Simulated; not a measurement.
# FeNi: which moments are parallel?

FeNi (space group Cmmm, No. 65). Collinear spins, r²SCAN. Red arrows stand for moments up, blue ones for moments down; the arrows' direction in space is only a way to draw them. Other atoms are drawn small. Thin lines mark a cell that repeats in the calculation.

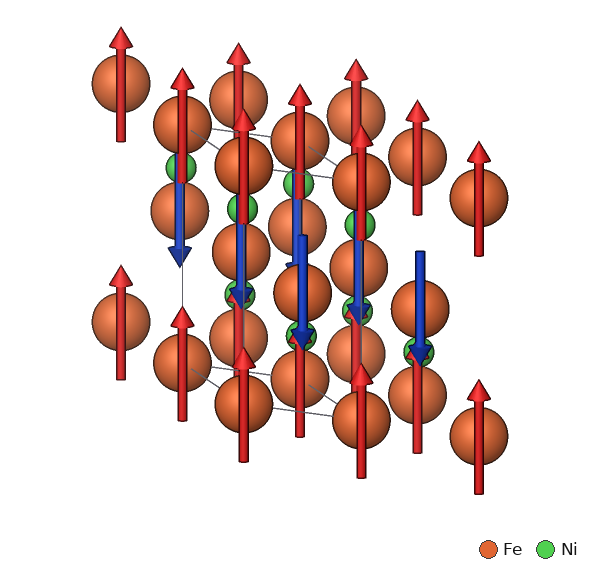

The Fe atoms carry 2.87 μB each, as the program attributes them to the atoms. Counted once each, as many moments point up as down, so the order is antiferromagnetic; the picture shows some atoms more than once. Seen from any one Fe atom, of the 4 Fe at 2.45 Å, 2 are parallel and 2 antiparallel; both Fe at 2.87 Å are antiparallel; of the 4 Fe at 3.95 Å, 2 are parallel and 2 antiparallel. One run doesn't tell whether another order has a lower energy.

Run time: 3.2 min on 2 threads of Arm Neoverse V1, shared host (SCF, r2SCAN, spin-polarised, FeNi, 4 atoms, k-mesh 16×8×10, cutoff 500 eV).
